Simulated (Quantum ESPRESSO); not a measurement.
# Angle-resolved view of monolayer T-GeI2, strain +4 %

How far below the vacuum do the levels of monolayer T-GeI2, strain +4 % lie, and where along the normal do they sit? Spin–orbit coupling is left out of the bands unless a step names it.

Program: Quantum ESPRESSO 7.5. Level of theory: DFT, PBEsol, plane waves, ultrasoft GBRV pseudopotentials, scalar-relativistic. Results are calculated unless marked as measured.

**1. The structure**

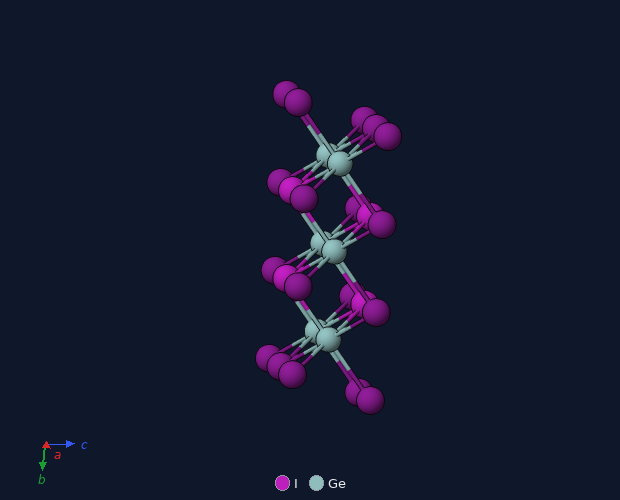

Start, viewed from the side, with the c axis across the page; iodine pink, germanium teal. 1×2×1 cells are drawn. Some periodic images of atoms are drawn too.

The cell holds 3 atoms: 2 I and 1 Ge. Cell: a = 4.295 Å, b = 4.295 Å, c = 18.395 Å, α = 90.0°, β = 90.0°, γ = 120.0°. It derives from GeI2. How the cell was made: sheets cut from a layered crystal; 1 sheet; biaxial strain (%): 4. Regions: L1, 1 atom (1 I); L2, 1 atom (1 Ge); L3, 1 atom (1 I). Vacuum lies along c.

**2. Relaxing the atoms**

Levels and vacuum steps follow bond lengths, so the atoms are relaxed first. A dispersion term is on.

relax.in reads:

```
&control
  calculation = 'relax'
  prefix = 'pes'
  outdir = './tmp'
  pseudo_dir = './pp'
  tprnfor = .true.
  nstep = 45
  forc_conv_thr = 0.00117
/
&system
  ibrav = 0
  nat = 3
  ntyp = 2
  ecutwfc = 40.0
  ecutrho = 200.0
  occupations = 'smearing'
  nbnd = 22
  smearing = 'fd'
  degauss = 0.00147
  vdw_corr = 'dft-d3'
  dftd3_version = 4
/
&electrons
  conv_thr = 1.8e-08
  mixing_beta = 0.3
  electron_maxstep = 120
  mixing_mode = 'local-TF'
/
&ions
/
ATOMIC_SPECIES
I 126.9045 i_pbesol_v1.uspp.F.UPF
Ge 72.6300 ge_pbesol_v1.4.uspp.F.UPF
CELL_PARAMETERS angstrom
 4.295200000 0.000000000 0.000000000
 -2.147600000 3.719752315 0.000000000
 0.000000000 0.000000000 18.395000000
ATOMIC_POSITIONS crystal
I 0.333333333 0.666666667 0.592280511
Ge 0.000000000 0.000000000 0.500000000
I 0.666666667 0.333333333 0.407719489
K_POINTS automatic
6 6 1 0 0 0
```

The run is started by

```
> OMP_NUM_THREADS=1 mpirun -n 4 pw.x -nk 4 -in relax.in > relax.out
```

Output:

```text
Program PWSCF v.7.5 starts

     This program is part of the open-source Quantum ESPRESSO suite
     for quantum simulation of materials; please cite
         "P. Giannozzi et al., J. Phys.:Condens. Matter 21 395502 (2009);
         "P. Giannozzi et al., J. Phys.:Condens. Matter 29 465901 (2017);
         "P. Giannozzi et al., J. Chem. Phys. 152 154105 (2020);
          URL
     in publications or presentations arising from this work. More details at

     Parallel version (MPI & OpenMP), running on       4 processor cores
     Number of MPI processes:                 4
     Threads/MPI process:                     1

     MPI processes distributed on     1 nodes
     94539 MiB available memory on the printing compute node when the environment starts

     Current dimensions of program PWSCF are:
     Max number of different atomic species (ntypx) = 10
     Max number of k-points (npk) =  40000
     Max angular momentum in pseudopotentials (lmaxx) =  4
     Message from routine setup:
     using ibrav=0 with symmetry is DISCOURAGED, use correct ibrav instead

     K-points division:     npool     =       4
     Subspace diagonalization in iterative solution of the eigenvalue problem:
     a serial algorithm will be used

     G-vector sticks info
     --------------------
     sticks:   dense  smooth     PW     G-vecs:    dense   smooth      PW
     Sum         913     733    211                94909    67891   10713

     Using Slab Decomposition

     bravais-lattice index     =            0
     lattice parameter (alat)  =       8.1168  a.u.
     unit-cell volume          =    1983.3246 (a.u.)^3
     number of atoms/cell      =            3
     number of atomic types    =            2
     number of electrons       =        28.00
     number of Kohn-Sham states=           22
     kinetic-energy cutoff     =      40.0000  Ry
     charge density cutoff     =     200.0000  Ry
     scf convergence threshold =      1.8E-08
     mixing beta               =       0.3000
     number of iterations used =            8  local-TF  mixing
     energy convergence thresh.=      1.0E-04
     force convergence thresh. =      1.2E-03
     Exchange-correlation= SLA  PW   PSX  PSC
                           (   1   4  10   8   0   0   0)
     nstep                     =           45

     celldm(1)=   8.116752  celldm(2)=   0.000000  celldm(3)=   0.000000
     celldm(4)=   0.000000  celldm(5)=   0.000000  celldm(6)=   0.000000

     crystal axes: (cart. coord. in units of alat)
               a(1) = (   1.000000   0.000000   0.000000 )
               a(2) = (  -0.500000   0.866025   0.000000 )
               a(3) = (   0.000000   0.000000   4.282688 )

     reciprocal axes: (cart. coord. in units 2 pi/alat)
               b(1) = (  1.000000  0.577350 -0.000000 )
               b(2) = (  0.000000  1.154701  0.000000 )
               b(3) = (  0.000000 -0.000000  0.233498 )

     PseudoPot. # 1 for I  read from file:
     ./pp/i_pbesol_v1.uspp.F.UPF
     Pseudo is Ultrasoft + core correction, Zval =  7.0
     Generated by new atomic code, or converted to UPF format
     Using radial grid of  893 points,  6 beta functions with:
                l(1) =   0
                l(2) =   0
                l(3) =   1
                l(4) =   1
                l(5) =   2
                l(6) =   2
     Q(r) pseudized with  8 coefficients,  rinner =    1.500   1.500   1.500
                                                       1.500   1.500

     PseudoPot. # 2 for Ge read from file:
     ./pp/ge_pbesol_v1.4.uspp.F.UPF
     Pseudo is Ultrasoft + core correction, Zval = 14.0
     Generated by new atomic code, or converted to UPF format
     Using radial grid of  873 points,  6 beta functions with:
                l(1) =   0
                l(2) =   0
                l(3) =   1
                l(4) =   1
                l(5) =   2
                l(6) =   2
     Q(r) pseudized with  8 coefficients,  rinner =    1.400   1.400   1.400
                                                       1.400   1.400

     atomic species   valence    mass     pseudopotential
     I                 7.00   126.90450     I ( 1.00)
     Ge               14.00    72.63000     Ge( 1.00)

     12 Sym. Ops., with inversion, found

   Cartesian axes

     site n.     atom                  positions (alat units)
         1        I      tau(   1) = (  -0.0000000   0.5773503   2.5365524  )
         2        Ge     tau(   2) = (   0.0000000   0.0000000   2.1413438  )
         3        I      tau(   3) = (   0.5000000   0.2886751   1.7461352  )

     --------------------------------------------
     DFT-D3 Dispersion Correction (3-body terms):
     --------------------------------------------
       Reference C6 values for interpolation:

         atom   Coordination number   C6
         Ge         0.000           727.09
         Ge         0.943           633.70
         Ge         1.945           573.31
         Ge         2.919           459.90
         Ge         3.897           360.58
         I          0.000           703.93
         I          0.997           717.00

       Values used:

         atom   Coordination number  R0_AB[au]  C6      C8
         I          2.795            3.532    717.00  65856.01
         Ge         4.561            3.649    360.59  33211.60
         I          2.795            3.532    717.00  65856.01

         Molecular C6 ( Ry / a.u.^6 ) =      5259.59

     number of k points=     7  Fermi-Dirac smearing, width (Ry)=  0.0015
                       cart. coord. in units 2pi/alat
        k(    1) = (   0.0000000   0.0000000   0.0000000), wk =   0.0555556
        k(    2) = (   0.0000000   0.1924501   0.0000000), wk =   0.3333333
        k(    3) = (   0.0000000   0.3849002   0.0000000), wk =   0.3333333
        k(    4) = (   0.0000000  -0.5773503   0.0000000), wk =   0.1666667
        k(    5) = (   0.1666667   0.2886751   0.0000000), wk =   0.3333333
        k(    6) = (   0.1666667   0.4811252   0.0000000), wk =   0.6666667
        k(    7) = (   0.3333333   0.5773503   0.0000000), wk =   0.1111111

     Dense  grid:    94909 G-vectors     FFT dimensions: (  40,  40, 160)

     Smooth grid:    67891 G-vectors     FFT dimensions: (  36,  36, 144)

     Estimated max dynamical RAM per process >     147.04 MB

     Estimated total dynamical RAM >     518.64 MB

     Check: negative core charge=   -0.000002

     Initial potential from superposition of free atoms

     starting charge      27.9990, renormalised to      28.0000

     negative rho (up, down):  1.955E-04 0.000E+00
[...]
DFT-D3 Dispersion         =      -0.03977913 Ry

     convergence has been achieved in   7 iterations

[...]
Forces acting on atoms (cartesian axes, Ry/au):

     atom    1 type  1   force =     0.00000000    0.00000000   -0.00190097
     atom    2 type  2   force =     0.00000000    0.00000000    0.00000000
     atom    3 type  1   force =     0.00000000    0.00000000    0.00190097

     Total force =     0.002688     Total SCF correction =     0.000014
     Energy error            =      4.7E-05 Ry
     Gradient error          =      1.9E-03 Ry/Bohr

     number of scf cycles    =   5
     number of bfgs steps    =   4

     energy             old  =    -343.5559227057 Ry
     energy             new  =    -343.5559700674 Ry

     CASE: energy            _new < energy            _old

     new trust radius        =       0.0151625015 bohr
     new conv_thr            =       0.0000000002 Ry

ATOMIC_POSITIONS (crystal)
I                0.3333333330        0.6666666670        0.5911129411
Ge               0.0000000000       -0.0000000000        0.5000000000
I                0.6666666670        0.3333333330        0.4088870589

     XML data file
     NEW-OLD atomic charge density approx. for the potential

     Check: negative core charge=   -0.000002

[...]
per-process dynamical memory:    80.0 Mb

     Self-consistent Calculation

     iteration #  1     ecut=    40.00 Ry     beta= 0.30
[...]
Threshold (ethr) on eigenvalues was too large:
     Diagonalizing with lowered threshold

     Davidson diagonalization with overlap
     ethr =  2.35E-08,  avg # of iterations =  4.9

[...]
total cpu time spent up to now is       76.2 secs

     total energy              =    -343.55600858 Ry
     estimated scf accuracy    <       0.00000673 Ry

     iteration #  2     ecut=    40.00 Ry     beta= 0.30
     Davidson diagonalization with overlap
     ethr =  2.40E-08,  avg # of iterations =  1.0

     negative rho (up, down):  7.978E-05 0.000E+00

     total cpu time spent up to now is       78.1 secs

     total energy              =    -343.55600699 Ry
     estimated scf accuracy    <       0.00000409 Ry

     iteration #  3     ecut=    40.00 Ry     beta= 0.30
     Davidson diagonalization with overlap
     ethr =  1.46E-08,  avg # of iterations =  2.0

     negative rho (up, down):  7.572E-05 0.000E+00

     total cpu time spent up to now is       79.9 secs

     total energy              =    -343.55600751 Ry
     estimated scf accuracy    <       0.00000011 Ry

     iteration #  4     ecut=    40.00 Ry     beta= 0.30
     Davidson diagonalization with overlap
     ethr =  4.04E-10,  avg # of iterations =  2.0

     negative rho (up, down):  7.539E-05 0.000E+00

     total cpu time spent up to now is       81.9 secs

     total energy              =    -343.55600753 Ry
     estimated scf accuracy    <       0.00000001 Ry

     iteration #  5     ecut=    40.00 Ry     beta= 0.30
     Davidson diagonalization with overlap
     ethr =  3.78E-11,  avg # of iterations =  2.0

     negative rho (up, down):  7.605E-05 0.000E+00

     total cpu time spent up to now is       83.7 secs

     total energy              =    -343.55600753 Ry
     estimated scf accuracy    <          2.1E-09 Ry

     iteration #  6     ecut=    40.00 Ry     beta= 0.30
     Davidson diagonalization with overlap
     ethr =  7.40E-12,  avg # of iterations =  1.6

     negative rho (up, down):  7.638E-05 0.000E+00

     total cpu time spent up to now is       85.5 secs

     total energy              =    -343.55600753 Ry
     estimated scf accuracy    <          6.2E-10 Ry

     iteration #  7     ecut=    40.00 Ry     beta= 0.30
     Davidson diagonalization with overlap
     ethr =  2.20E-12,  avg # of iterations =  2.0

     negative rho (up, down):  7.815E-05 0.000E+00

     total cpu time spent up to now is       87.3 secs

     total energy              =    -343.55600753 Ry
     estimated scf accuracy    <          2.7E-10 Ry

     iteration #  8     ecut=    40.00 Ry     beta= 0.30
     Davidson diagonalization with overlap
     ethr =  9.71E-13,  avg # of iterations =  2.0

     negative rho (up, down):  7.902E-05 0.000E+00

     total cpu time spent up to now is       88.6 secs

     End of self-consistent calculation

          k = 0.0000 0.0000 0.0000 (  8487 PWs)   bands (ev):

[...]
0.3164   2.7845   3.1683   3.7201   4.7158   5.0599

          k = 0.0000 0.1925 0.0000 (  8436 PWs)   bands (ev):

[...]
0.7772   3.1503   3.2820   4.0376   4.1635   5.0621

          k = 0.0000 0.3849 0.0000 (  8492 PWs)   bands (ev):

[...]
1.5769   3.1174   3.9601   4.2984   5.0224   5.4617

          k = 0.0000-0.5774 0.0000 (  8498 PWs)   bands (ev):

   -26.4685 -26.4654 -26.4618 -26.4600 -26.4584 -14.2132 -14.0677  -9.8243
    -6.2016  -4.8122  -4.7160  -3.6021  -3.4112  -3.2840   0.5214   1.3366
     1.7257   2.8180   5.2557   5.2571   5.3756   5.6102

          k = 0.1667 0.2887 0.0000 (  8456 PWs)   bands (ev):

   -26.4672 -26.4657 -26.4619 -26.4602 -26.4592 -14.6306 -14.0872  -9.3427
    -5.3634  -5.1519  -4.1670  -3.7566  -3.4130  -2.4335   0.5542   1.1516
     1.2542   3.4537   3.7686   4.2823   4.4017   4.7623

          k = 0.1667 0.4811 0.0000 (  8478 PWs)   bands (ev):

   -26.4679 -26.4659 -26.4615 -26.4600 -26.4588 -14.2560 -14.0252  -9.7884
    -5.9772  -5.3399  -4.8168  -3.8104  -3.4693  -2.6736   1.0102   1.2404
     1.7086   3.4335   4.6825   4.9084   5.3403   5.5958

          k = 0.3333 0.5774 0.0000 (  8454 PWs)   bands (ev):

   -26.4670 -26.4670 -26.4612 -26.4594 -26.4594 -14.0592 -14.0592  -9.9333
    -5.7364  -5.7364  -5.3736  -3.6633  -3.6633  -2.5294   1.4002   1.4002
     1.7848   4.5440   5.0445   5.0445   5.4372   5.8294

     the Fermi energy is    -1.1233 ev

!    total energy              =    -343.55600753 Ry
     estimated scf accuracy    <          4.5E-11 Ry
     smearing contrib. (-TS)   =      -0.00000000 Ry
     internal energy E=F+TS    =    -343.55600753 Ry

     The total energy is F=E-TS. E is the sum of the following terms:
     one-electron contribution =    -722.33495141 Ry
     hartree contribution      =     372.34567197 Ry
     xc contribution           =    -153.22720752 Ry
     ewald contribution        =     159.70031220 Ry
     DFT-D3 Dispersion         =      -0.03983277 Ry

     convergence has been achieved in   8 iterations

     negative rho (up, down):  7.902E-05 0.000E+00

     Forces acting on atoms (cartesian axes, Ry/au):

     atom    1 type  1   force =    -0.00000000   -0.00000000   -0.00057057
     atom    2 type  2   force =     0.00000000   -0.00000000    0.00000000
     atom    3 type  1   force =     0.00000000   -0.00000000    0.00057057

     Total force =     0.000807     Total SCF correction =     0.000000
     Energy error            =      3.7E-05 Ry
     Gradient error          =      5.7E-04 Ry/Bohr

     bfgs converged in   6 scf cycles and   5 bfgs steps
     (criteria: energy <  1.0E-04 Ry, force <  1.2E-03 Ry/Bohr)

     End of BFGS Geometry Optimization

     Final energy             =    -343.5560075251 Ry

     File ./tmp/pes.bfgs deleted, as requested
Begin final coordinates

ATOMIC_POSITIONS (crystal)
I                0.3333333330        0.6666666670        0.5911129411
Ge               0.0000000000       -0.0000000000        0.5000000000
I                0.6666666670        0.3333333330        0.4088870589
End final coordinates

     XML data file, charge density, pseudopotentials, collected wavefunctions

     Called by init_run:

     Called by electrons:

     Called by c_bands:

     Called by *egterg:

     Called by h_psi:
                                        0.00s GPU  (     340 calls)

     General routines

     Parallel routines

=------------------------------------------------------------------------------=
   JOB DONE.
=------------------------------------------------------------------------------=
```

Run time: 90 s. Hardware: 4 MPI ranks of Intel Xeon at 2.70GHz, shared host; 6 min of CPU time.

The steps of the relaxation:

```csv
step,energy less that of the first step (eV),largest force (eV/Å)
1,0.0000,0.1050
2,-0.0004,0.0963
3,-0.0009,0.0863
4,-0.0014,0.0715
5,-0.0021,0.0489
6,-0.0026,0.0147
```

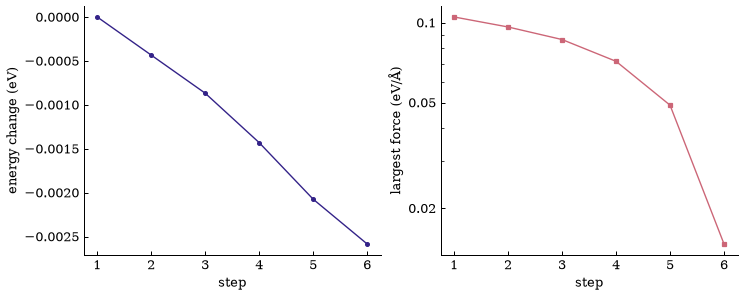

Energy and largest force along the relaxation.

The atoms that moved most (Å):

```csv
atom,dx,dy,dz,length
I3,0.000,0.000,0.021,0.021
I1,0.000,0.000,-0.021,0.021
```

The relaxed structure:

```xyz
3
Lattice="4.2952 0.0000 0.0000 -2.1476 3.7198 0.0000 0.0000 0.0000 18.3950" Properties=species:S:1:pos:R:3
I     0.0000    2.4798   10.8735
Ge    0.0000    0.0000    9.1975
I     2.1476    1.2399    7.5215
```

Numbers from this step:

```yaml
free_energy: -4674.3176 eV
fermi_energy: -1.123 eV
gap_on_the_k_mesh: 1.953 eV
```

The relaxation ends 0.9 meV an atom lower, with a largest force of 0.015 eV/Å.

(Part 1 of 3 ends here.)

[Logs are printed without paths, hosts, clocks, repeated set-up lines and the standing remarks that a program may print on its own settings, such as how far it seeks lower states.]

[Hosts, paths, dates, database ids (printed as entryN), source tags and the programs' standing remarks are cut or masked in the printed files.]

[Maps of the electrostatic potential energy from the unnamed code leave out the sawtooth potential of an applied field or a dipole correction, so their vacuum need not be flat; work functions include it.]
